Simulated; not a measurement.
**Charge state −1 of V_Al in AlH3 (R-3c)**

Wanted: the geometry of V_Al at charge −1 in AlH3 (R-3c), and the states that it brings. We take a cell of 64 host atoms with 1 Al taken out.

Program: an electronic-structure code. Level of theory: plane-wave PAW DFT, PBEsol; relaxation and single points of a defect supercell at fixed charge in a uniform background. Results are calculated unless marked as measured.

### 1. Starting point

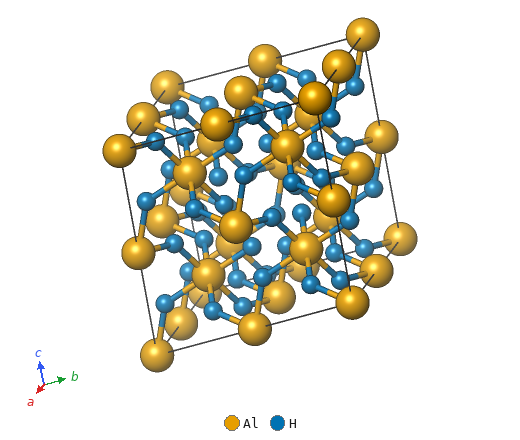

The starting structure, seen slightly off an axis (aluminium orange, hydrogen blue). Bonds to atoms that aren't drawn are left out. Some periodic images of atoms are drawn too.

The cell holds 63 atoms: 15 Al and 48 H. Its edges and angles: a = 9.317 Å, b = 9.317 Å, c = 9.317 Å, α = 55.6°, β = 55.6°, γ = 55.6°. It derives from AlH3 (space group R-3c). Nearest the centre at fractional (0.500, 0.500, 0.500): H23 at 1.72 Å, H28 at 1.72 Å, H38 at 1.72 Å, H13 at 1.72 Å, H56 at 1.72 Å, H43 at 1.72 Å, H39 at 3.09 Å, H21 at 3.09 Å. The cell carries charge −1.

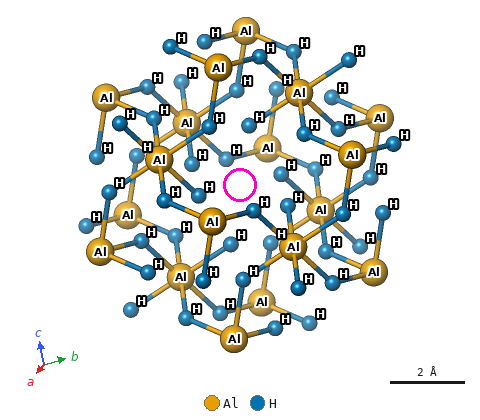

The atoms within 5 Å of the centre. A ring marks the centre wherever it is empty.

Coordinates:

```xyz
63
Lattice="4.3455 2.5088 7.8505 -4.3455 2.5088 7.8505 0.0000 -5.0177 7.8505" Properties=species:S:1:pos:R:3 pbc="T T T"
Al    0.0000    0.0000    5.8878
Al    0.0000    0.0000    0.0000
H    -0.7552    1.2008    4.9065
H     1.4175    0.0536    4.9065
H     0.6623    1.2544    6.8691
H    -1.4175   -0.0536    6.8691
H     0.7552   -1.2008    6.8691
H    -0.6623   -1.2544    4.9065
Al    0.0000   -2.5088    9.8131
Al    0.0000   -2.5088    3.9252
H    -0.7552   -1.3081    8.8318
H     1.4175   -2.4552    8.8318
H     0.6623   -1.2544   10.7944
H    -1.4175   -2.5625   10.7944
H     0.7552   -3.7096   10.7944
H    -0.6623   -3.7633    8.8318
Al   -2.1727    1.2544    9.8131
Al   -2.1727    1.2544    3.9252
H    -2.9279    2.4552    8.8318
H    -0.7552    1.3081    8.8318
H    -1.5104    2.5088   10.7944
H    -3.5902    1.2008   10.7944
H    -1.4175    0.0536   10.7944
H    -2.8350    0.0000    8.8318
Al   -2.1727   -1.2544   13.7383
Al   -2.1727   -1.2544    7.8505
H    -2.9279   -0.0536   12.7570
H    -0.7552   -1.2008   12.7570
H    -1.5104    0.0000   14.7196
H    -3.5902   -1.3081   14.7196
H    -1.4175   -2.4552   14.7196
H    -2.8350   -2.5088   12.7570
Al    2.1727    1.2544    9.8131
Al    2.1727    1.2544    3.9252
H     1.4175    2.4552    8.8318
H     3.5902    1.3081    8.8318
H     2.8350    2.5088   10.7944
H     0.7552    1.2008   10.7944
H     2.9279    0.0536   10.7944
H     1.5104    0.0000    8.8318
Al    2.1727   -1.2544   13.7383
Al    2.1727   -1.2544    7.8505
H     1.4175   -0.0536   12.7570
H     3.5902   -1.2008   12.7570
H     2.8350    0.0000   14.7196
H     0.7552   -1.3081   14.7196
H     2.9279   -2.4552   14.7196
H     1.5104   -2.5088   12.7570
Al    0.0000    2.5088   13.7383
Al    0.0000    2.5088    7.8505
H    -0.7552    3.7096   12.7570
H     1.4175    2.5625   12.7570
H     0.6623    3.7633   14.7196
H    -1.4175    2.4552   14.7196
H     0.7552    1.3081   14.7196
H    -0.6623    1.2544   12.7570
Al    0.0000    0.0000   17.6635
H    -0.7552    1.2008   16.6822
H     1.4175    0.0536   16.6822
H     0.6623    1.2544   18.6448
H    -1.4175   -0.0536   18.6448
H     0.7552   -1.2008   18.6448
H    -0.6623   -1.2544   16.6822
```

The host's dielectric constants go in as inputs: (4.97, 4.97, 5.17) for the electrons alone, (11.61, 11.61, 14.44) with the ions, computed on the host (DFPT, PBEsol).

The cell's shortest repeat is 8.7 Å.

The run is spin-polarised, with the moment locked to 2 μB.

### 2. Geometry, PBEsol

Random displacements of about 0.05 Å break the site symmetry at the start, so that the relaxation can reach a distorted minimum if there is one. Forces are taken at the zone centre alone. The cell holds 1 electron more than the neutral one, with a uniform background that keeps it neutral on the whole. The moment is locked at 2 μB to get this spin state; other moments, where tried, are runs of their own.

The input, qm1_M2.relax/input.yaml:

```yaml
crystal:
  lattice:
    - [2.17272665, 1.25442433, 3.92522727]
    - [-2.17272665, 1.25442433, 3.92522727]
    - [0.0, -2.50884862, 3.92522728]
  atoms:
    - { symbol: Al, position: [0.5, 0.5, 0.5] }
    - { symbol: Al, position: [0.0, 0.0, 0.0] }
    - { symbol: H, position: [0.40241194, 0.75, 0.09758806] }
    - { symbol: H, position: [0.75, 0.09758806, 0.40241194] }
    - { symbol: H, position: [0.90241194, 0.59758806, 0.25] }
    - { symbol: H, position: [0.25, 0.90241194, 0.59758806] }
    - { symbol: H, position: [0.59758806, 0.25, 0.90241194] }
    - { symbol: H, position: [0.09758806, 0.40241194, 0.75] }
  supercell: [2, 2, 2]
  defects: [{ vacancy: 57 }]
total_charge: -1
basis:
  ecutwfc: 420
  xc_grid: 2
hamiltonian:
  xc: pbesol
kpoints:
  mp_grid: { grid: [1, 1, 1] }
magnetization:
  spin_polarized: true
  initial_magnetization: 2
  spin_locking: { lock_magnetization: hard }
scf:
  occupations: { method: fixed }
  max_iter: 100
output:
  forces: true
  charged_corrections:
    epsilon: [4.97, 4.97, 5.17]
    static_epsilon: [11.61, 11.61, 14.44]
relax:
  f_tol: 0.01
  max_steps: 80
  random_displacement: { amplitude: 0.05, seed: 2642 }
checkpoint:
  write: "../qm1_M2.relax.run"
  compress: false
  write_wavefunctions: true
  write_every: 100000
```

Started as:

```sh
> dft run input.yaml --threads 2 --pin off --max-ram 3768MiB --backend cpu --events-out ev --progress --plain --runs-dir out
```

Numbers of over 12 decimals in the logs are rounded to 6 here.

What it wrote:

```text
[... repeated set-up lines and file paths are left out, and long positions are rounded to six places ...]
Engine: dft, aarch64-unknown-linux-gnu
Pseudopotentials: kind: paw
Pseudopotential: Al, paw, valence charge 3, recommended cutoff 420 eV (normal), Al.paw
Pseudopotential: H, paw, valence charge 1, recommended cutoff 420 eV (normal), H.paw
Functional definition: PBEsol
  exchange = pbesol_x
  correlation = pbesol_c
Crystal: 63 atoms, lattice volume = 513.518 Å³
Basis set: ecut = 420 eV, 10017 PW (Γ), exchange–correlation on 128×128×128 points (8 copies of the dense FFT grid, shifted against one another)
Bands: 111, of which v1, the nominal top of the filled ones, is band 47 counted from 1 (46 counted from 0)
Symmetry: 1 space group operations
k-points: 1
Non-local potential: Al, projectors of the file, l = 0: 2, l = 1: 2, l = 2: 1
Non-local potential: H, projectors of the file, l = 0: 2, l = 1: 1
PAW form: soft (Blöchl's): semilocal exchange-correlation on the pseudo side does not see the compensation charge
PAW frozen core: Al, regenerated for the run's functional, and the local potential with it (the file was generated under x = pbe(κ = 0.804, μ = 0.219515), c = pbe(β = 0.066725))
PAW one-centre angular grid: Al, 110 points (default); XC on 64 Gauss nodes
PAW one-centre angular grid: H, 110 points (default); XC on 64 Gauss nodes
Initial density: superposition of atomic densities (chi_scale 0.1, normalization cell, long waves kept (reshape's long-wave potential 0.05 eV rms))
Starting moments: Σ|m| = 2 μB on 63 of 63 sites
Initial wavefunctions: pseudopotential atomic-orbital guess
Functional: x = pbesol(κ = 0.804, μ = 0.123457), c = pbesol(β = 0.046)
SCF iter   1: F=—  HF=-8616.450667 eV  |F-HF|=—  |Δ(HF+E_count)|=         —  Δρ=4.16e-2 (↑4.15e-2 ↓4.16e-2)  dr2=2.63e1  dr2_m=2.26e-1  M=2.000 μB ∫|m|=2.027 μB  β_m=0.30  ethr=3.10e-3  ⟨swp⟩=6.0  Hψ=800  notcnv=0  defer=112
preconditioner: auto → Resta (q_TF=auto, 2.056 Å⁻¹)  ε∞=2.8  [insulator: Δε(μ)=0.457 eV  Ē_g=11.846 eV  n_scr=70 (ndim 8)  ℏωp=15.9 eV  f_vac=0.000  ε∞_Penn≈2.8]
spin=Collinear: Resta preconditioning applied to the charge; magnetization (m = ρ↑ − ρ↓) channel mixes plain (no charge-response kernel on spin).
SCF iter   2: F=—  HF=-8612.104555 eV  |F-HF|=—  |Δ(HF+E_count)|=    4.35e0  Δρ=2.85e-2 (↑2.85e-2 ↓2.80e-2)  dr2=1.23e1  dr2_m=8.92e-2  M=2.000 μB ∫|m|=2.029 μB  β_m=0.61  ethr=3.10e-3  ⟨swp⟩=3.0  Hψ=302  notcnv=0  defer=117
SCF iter   3: F=—  HF=-8608.540685 eV  |F-HF|=—  |Δ(HF+E_count)|=    3.56e0  Δρ=1.49e-2 (↑3.75e-3 ↓1.49e-2)  dr2=3.73e0  dr2_m=1.97e-1  M=2.000 μB ∫|m|=2.108 μB  β_m=0.49  ethr=3.10e-3  ⟨swp⟩=2.0  Hψ=213  notcnv=0  defer=119
SCF iter   4: F=—  HF=-8607.989418 eV  |F-HF|=—  |Δ(HF+E_count)|=   5.51e-1  Δρ=4.31e-3 (↑1.98e-3 ↓4.31e-3)  dr2=2.53e-1  dr2_m=1.65e-2  M=2.000 μB ∫|m|=2.087 μB  β_m=0.74  ethr=3.10e-3  ⟨swp⟩=1.0  Hψ=238  notcnv=0  defer=112
SCF iter   5: F=—  HF=-8608.014367 eV  |F-HF|=—  |Δ(HF+E_count)|=   2.49e-2  Δρ=4.53e-3 (↑6.12e-4 ↓4.53e-3)  dr2=3.13e-1  dr2_m=2.04e-2  M=2.000 μB ∫|m|=2.101 μB  β_m=0.74  ethr=2.70e-4  ⟨swp⟩=2.5  Hψ=169  notcnv=0  defer=123
SCF iter   6: F=—  HF=-8607.993951 eV  |F-HF|=—  |Δ(HF+E_count)|=   2.04e-2  Δρ=1.98e-3 (↑2.43e-4 ↓1.98e-3)  dr2=5.79e-2  dr2_m=3.94e-3  M=2.000 μB ∫|m|=2.100 μB  β_m=0.58  ethr=2.70e-4  ⟨swp⟩=1.5  Hψ=115  notcnv=0  defer=112
SCF iter   7: F=—  HF=-8607.989698 eV  |F-HF|=—  |Δ(HF+E_count)|=   4.25e-3  Δρ=7.01e-4 (↑1.32e-4 ↓7.01e-4)  dr2=8.06e-3  dr2_m=5.11e-4  M=2.000 μB ∫|m|=2.100 μB  β_m=0.53  ethr=6.16e-5  ⟨swp⟩=2.0  Hψ=118  notcnv=0  defer=115
SCF iter   8: F=—  HF=-8607.989195 eV  |F-HF|=—  |Δ(HF+E_count)|=   5.03e-4  Δρ=1.09e-4 (↑5.26e-5 ↓1.09e-4)  dr2=2.21e-4  dr2_m=1.20e-5  M=2.000 μB ∫|m|=2.100 μB  β_m=0.71  ethr=8.58e-6  ⟨swp⟩=1.0  Hψ=174  notcnv=0  defer=117
SCF iter   9: F=—  HF=-8607.989388 eV  |F-HF|=—  |Δ(HF+E_count)|=   1.93e-4  Δρ=4.96e-5 (↑1.54e-5 ↓4.96e-5)  dr2=3.95e-5  dr2_m=2.36e-6  M=2.000 μB ∫|m|=2.101 μB  β_m=0.59  ethr=2.35e-7  ⟨swp⟩=1.5  Hψ=171  notcnv=0  defer=112
SCF iter  10: F=—  HF=-8607.989387 eV  |F-HF|=—  |Δ(HF+E_count)|=   4.98e-7  Δρ=1.63e-5 (↑7.88e-6 ↓1.63e-5)  dr2=3.96e-6  dr2_m=2.90e-7  M=2.000 μB ∫|m|=2.101 μB  β_m=0.57  ethr=4.20e-8  ⟨swp⟩=2.0  Hψ=119  notcnv=0  defer=112
SCF iter  11: F=—  HF=-8607.989387 eV  |F-HF|=—  |Δ(HF+E_count)|=   2.90e-7  Δρ=5.41e-6 (↑2.74e-6 ↓5.41e-6)  dr2=3.47e-7  dr2_m=4.35e-8  M=2.000 μB ∫|m|=2.101 μB  β_m=0.70  ethr=2.66e-9  ⟨swp⟩=3.5  Hψ=406  notcnv=0
SCF iter  12: F=-8607.989387 eV  HF=-8607.989387 eV  |F-HF|=4.73e-9  |Δ(HF+E_count)|=   6.28e-8  Δρ=1.27e-6 (↑5.43e-7 ↓1.27e-6)  dr2=1.60e-8  dr2_m=2.75e-9  M=2.000 μB ∫|m|=2.101 μB  ethr=3.69e-10  ⟨swp⟩=2.5  Hψ=325  notcnv=0
SCF 1 converged in 12 iterations: F = -8607.989387 eV  dr2 = 1.60e-8
  greatest PAW one-centre occupation: 0.394 electrons in one spin orbital (limit 2), on the Al atom at site 40 (counted from 0), in its partial waves of l = 0
relax step   1: F+E_penalty+E_count = -8607.98938737 eV  Δ(F+E_penalty+E_count) = +0.000e0 eV  max|allowed force component| = 1.298e0 eV/Å  Δτ_max = 0.0000 Å  (12 SCF iters, dr2 threshold 2.50e-6 eV, accepted)
[... the SCF cycles and remarks between the steps are left out from here to the last step ...]
relax step   2: F+E_penalty+E_count = -8608.81971138 eV  Δ(F+E_penalty+E_count) = -8.303e-1 eV  max|allowed force component| = 4.489e-1 eV/Å  Δτ_max = 0.1950 Å  (7 SCF iters, dr2 threshold 1.00e-4 eV, accepted)
relax step   3: F+E_penalty+E_count = -8608.99091463 eV  Δ(F+E_penalty+E_count) = -1.712e-1 eV  max|allowed force component| = 1.097e-1 eV/Å  Δτ_max = 0.1643 Å  (7 SCF iters, dr2 threshold 1.26e-5 eV, accepted)
relax step   4: F+E_penalty+E_count = -8609.03486516 eV  Δ(F+E_penalty+E_count) = -4.395e-2 eV  max|allowed force component| = 7.362e-2 eV/Å  Δτ_max = 0.2000 Å  (8 SCF iters, dr2 threshold 7.52e-7 eV, accepted)
relax step   5: F+E_penalty+E_count = -8609.05660251 eV  Δ(F+E_penalty+E_count) = -2.174e-2 eV  max|allowed force component| = 8.511e-2 eV/Å  Δτ_max = 0.1275 Å  (8 SCF iters, dr2 threshold 3.39e-7 eV, accepted)
relax step   6: F+E_penalty+E_count = -8609.08522074 eV  Δ(F+E_penalty+E_count) = -2.862e-2 eV  max|allowed force component| = 1.288e-1 eV/Å  Δτ_max = 0.1958 Å  (7 SCF iters, dr2 threshold 3.26e-6 eV, accepted)
relax step   7: F+E_penalty+E_count = -8609.16645146 eV  Δ(F+E_penalty+E_count) = -8.123e-2 eV  max|allowed force component| = 3.121e-1 eV/Å  Δτ_max = 0.1936 Å  (6 SCF iters, dr2 threshold 1.66e-5 eV, accepted)
[...]
relax step  18: F+E_penalty+E_count = -8610.97454346 eV  Δ(F+E_penalty+E_count) = -3.053e-2 eV  max|allowed force component| = 1.737e-1 eV/Å  Δτ_max = 0.2000 Å  (6 SCF iters, dr2 threshold 1.00e-4 eV, accepted)
relax step  19: F+E_penalty+E_count = -8610.97913655 eV  Δ(F+E_penalty+E_count) = -4.593e-3 eV  max|allowed force component| = 1.961e-1 eV/Å  Δτ_max = 0.1591 Å  (6 SCF iters, dr2 threshold 1.89e-6 eV, accepted)
relax step  20: F+E_penalty+E_count = -8610.99585819 eV  Δ(F+E_penalty+E_count) = -1.672e-2 eV  max|allowed force component| = 6.680e-2 eV/Å  Δτ_max = 0.1620 Å  (6 SCF iters, dr2 threshold 2.40e-6 eV, accepted)
relax step  21: F+E_penalty+E_count = -8610.96688381 eV  Δ(F+E_penalty+E_count) = +2.897e-2 eV  max|allowed force component| = 2.462e-1 eV/Å  Δτ_max = 0.2000 Å  (7 SCF iters, dr2 threshold 5.18e-7 eV, rejected (line search))
relax step  22: F+E_penalty+E_count = -8611.00158464 eV  Δ(F+E_penalty+E_count) = -5.726e-3 eV  max|allowed force component| = 1.700e-1 eV/Å  Δτ_max = 0.0985 Å  (7 SCF iters, accepted)
relax step  23: F+E_penalty+E_count = -8610.95735138 eV  Δ(F+E_penalty+E_count) = +4.423e-2 eV  max|allowed force component| = 2.659e-1 eV/Å  Δτ_max = 0.0944 Å  (6 SCF iters, dr2 threshold 3.35e-6 eV, rejected (line search))
relax step  24: F+E_penalty+E_count = -8611.00377908 eV  Δ(F+E_penalty+E_count) = -2.194e-3 eV  max|allowed force component| = 7.676e-2 eV/Å  Δτ_max = 0.0292 Å  (7 SCF iters, accepted)
relax step  25: F+E_penalty+E_count = -8611.00449654 eV  Δ(F+E_penalty+E_count) = -7.175e-4 eV  max|allowed force component| = 6.098e-2 eV/Å  Δτ_max = 0.0500 Å  (6 SCF iters, dr2 threshold 1.20e-6 eV, accepted)
relax step  26: F+E_penalty+E_count = -8611.00546858 eV  Δ(F+E_penalty+E_count) = -9.720e-4 eV  max|allowed force component| = 1.733e-2 eV/Å  Δτ_max = 0.0146 Å  (5 SCF iters, dr2 threshold 7.58e-7 eV, accepted)
relax step  27: F+E_penalty+E_count = -8611.00556100 eV  Δ(F+E_penalty+E_count) = -9.242e-5 eV  max|allowed force component| = 1.671e-2 eV/Å  Δτ_max = 0.0126 Å  (5 SCF iters, accepted)
relax step  28: F+E_penalty+E_count = -8611.00562196 eV  Δ(F+E_penalty+E_count) = -6.097e-5 eV  max|allowed force component| = 1.374e-2 eV/Å  Δτ_max = 0.0086 Å  (4 SCF iters, accepted)
relax step  29: F+E_penalty+E_count = -8611.00563804 eV  Δ(F+E_penalty+E_count) = -1.608e-5 eV  max|allowed force component| = 1.779e-3 eV/Å  Δτ_max = 0.0032 Å  (4 SCF iters, dr2 threshold 1.28e-7 eV, accepted)
iter 1 solved again at ethr=1.48e-12 eV; its pass at ethr=3.10e-3 eV (dr2=1.39e-9 eV) is discarded
SCF iter   1: F=—  HF=-8611.005638 eV  |F-HF|=—  |Δ(HF+E_count)|=         —  Δρ=2.41e-7 (↑2.41e-7 ↓2.39e-7)  dr2=1.40e-9  dr2_m=2.52e-11  M=2.000 μB ∫|m|=2.110 μB  β_m=0.30  ethr=1.48e-12  ⟨swp⟩=1.0  Hψ=544  notcnv=0  defer=114
SCF iter   2: F=-8611.005638 eV  HF=-8611.005638 eV  |F-HF|=3.18e-10  |Δ(HF+E_count)|=  2.42e-10  Δρ=1.82e-7 (↑1.82e-7 ↓1.81e-7)  dr2=7.94e-10  dr2_m=1.37e-11  M=2.000 μB ∫|m|=2.110 μB  ethr=1.48e-12  ⟨swp⟩=1.5  Hψ=231  notcnv=0
SCF 30 converged in 2 iterations: F = -8611.005638 eV  dr2 = 7.94e-10
relax step  30: F+E_penalty+E_count = -8611.00563804 eV  Δ(F+E_penalty+E_count) = -1.019e-10 eV  max|allowed force component| = 1.779e-3 eV/Å  Δτ_max = 0.0000 Å  (2 SCF iters, accepted)
NSCF: frozen V_eff on 1 k-points
the band table was solved once a step of the walk had ended and its energy, with any forces and stress, was formed, with the checks that follow a solve (1552 applications of the Hamiltonian). They found nothing against the state; [...]
SCF converged after 2 iterations
Magnetization: 2.0000 μB (48.0000 up, 46.0000 down)
Absolute magnetization: 2.1101 μB (∫|ρ↑−ρ↓|, with the PAW one-centre terms)
Spin contamination: 0.0035 ħ² per cell (⟨S²⟩ above its minimum at these occupations)
Per-site moments (μB) at R_I (Å): [(0.015777, 0.710775), (0.017229, 0.698362), (0.00177571, 0.712542), [... 60 left out ...]
Free energy (F): -8611.005638 eV
Harris-Foulkes:  -8611.005638 eV  (|F-HF|=3.18e-10)
Internal energy: -8611.005638 eV  (E = F + TS)
E sigma→0 (E₀):  -8611.005638 eV
Fermi energy:    3.526412 (↑ 3.526412, ↓ 1.410586) eV
--- Per-component energies (eV) ---
  E_band       = -183.993774
  E_kinetic    = 1025.668662
  E_local      = -714.763498  (includes V_loc(G=0)·N_el)
  E_nonlocal   = 220.545244
  E_hartree    = 186.772383
  E_xc         = -1025.767823
  E_vxc        = -1004.442808  (∫ρ·V_xc dr)
  E_paw        = -6844.801096  (= ΣΔE_a)
  E_vpaw       = -84.486487  (= ΣTr[D̂ρ^β])
  E_aug_tail   = -0.059548  (compensation charges beyond the density's cutoff)
  E_ewald      = -1458.887047
  E_core_change = 0.287085  (= ΣΔE_core)
  E_smearing   = -0.000000  (= −TS)
  E_closure    = 0.000000  (closes the sum)
  E_deformation_potential = -10.170737  (in the stress; not in F)
  Σ components = -8611.005638   (vs F -8611.005638, Δ=0.00e0)
--- Forces (eV/Å), atoms counted from 1 ---
  atom   1  Al     0.00102680     0.00023066    -0.00049452
  atom   2  Al     0.00014588     0.00155373    -0.00032396
  [... 10 atoms left out ...]
  atom  13  H      0.00060815     0.00028648     0.00057089
  atom  14  H      0.00036909    -0.00007402     0.00000176
  [... 6 atoms left out ...]
  atom  21  H      0.00008582     0.00071417     0.00027923
  [... 1 atom left out ...]
  atom  23  H      0.00025174    -0.00019610     0.00076042
  [... 3 atoms left out ...]
  atom  27  H      0.00026495    -0.00011876     0.00036450
  atom  28  H      0.00028620     0.00009388    -0.00035342
  [... 9 atoms left out ...]
  atom  38  H     -0.00041682     0.00039276    -0.00151343
  atom  39  H      0.00104052    -0.00029892    -0.00025669
  [... 3 atoms left out ...]
  atom  43  H     -0.00030843    -0.00100892     0.00133746
  [... 12 atoms left out ...]
  atom  56  H     -0.00040666     0.00082145    -0.00123424
  [... 7 atoms left out ...]
  max |Σ_I F_I| component: 8.98e-6 eV/Å
--- Charged-cell corrections in eV (Makov–Payne, q = -1.000 e, ε = [11.610, 11.610, 14.440]) ---
  F (periodic)     = -8611.005638  (uncorrected; the corrections below are reported, never added to it)
  E_corr1          = +0.207983  (monopole, q²α_M/2ε̄L, of the cell on which ε is isotropic)
  F Makov-Payne    = -8610.797655  (F + E_corr1; no measured alignment; for a localised charge, not one spread in a band: unchecked)
  no potential alignment in this run, which stands beside a crystal: run the host's input off dft write-host-input, and read the two finished runs by dft place-levels (neither reads a slab, a wire or a sheet, whose cell leaves a vacuum)
--- Band table (eV) ---
  k-point 0 ↑: bands = ["-7.8601", "-6.0413", "-5.7409", "-5.5909", [... 103 left out ...] "12.6782", "12.7800", "12.8939", "13.0101"]
  k-point 0 ↓: bands = ["-7.7791", "-5.9865", "-5.6366", "-5.4999", [... 103 left out ...] "12.7600", "12.9097", "13.0294", "13.1281"]
--- Relaxed structure (30 steps of the walk, 27 accepted, 0 SCFs on fresh bases) ---
  F+E_penalty+E_count = -8611.00563804 eV   max|allowed force component| = 1.779e-3 eV/Å
  atoms:
    - { symbol: Al, position: [0.243458, 0.249443, 0.252565] }
    - { symbol: Al, position: [-0.004674, 0.021897, -0.025675] }
    [... 10 atoms left out ...]
    - { symbol: H, position: [0.450003, 0.290691, 0.627537] }
    - { symbol: H, position: [0.110595, 0.457002, 0.798436] }
    [... 6 atoms left out ...]
    - { symbol: H, position: [0.449478, 0.791925, 0.133620] }
    [... 1 atom left out ...]
    - { symbol: H, position: [0.523810, 0.723496, 0.329045] }
    [... 3 atoms left out ...]
    - { symbol: H, position: [0.198570, 0.881095, 0.552560] }
    - { symbol: H, position: [0.365444, 0.544796, 0.712347] }
    [... 9 atoms left out ...]
    - { symbol: H, position: [0.685817, 0.378084, 0.414035] }
    - { symbol: H, position: [0.812930, 0.088159, 0.449245] }
    [... 3 atoms left out ...]
    - { symbol: H, position: [0.705248, 0.367449, 0.500953] }
    [... 12 atoms left out ...]
    - { symbol: H, position: [0.528272, 0.695977, 0.423544] }
    [... 7 atoms left out ...]
```

The job ended after 2.6 min (2 threads of Arm Neoverse V1, shared host; peak memory 0.7 GiB; 5 min of CPU time).

[end of part 1 of 2]

[Logs are printed without paths, hosts, clocks, repeated set-up lines and the standing remarks that a program may print on its own settings, such as how far it seeks lower states.]

[Hosts, paths, dates, database ids (printed as entryN), source tags and the programs' standing remarks are cut or masked in the printed files.]

[A defect's name tells the site on which it was built; relaxed atoms can leave that site.]

[For some hosts the program warned that the k-mesh of the response run may be too coarse for force constants and the static dielectric constant; such warnings are not shown here.]
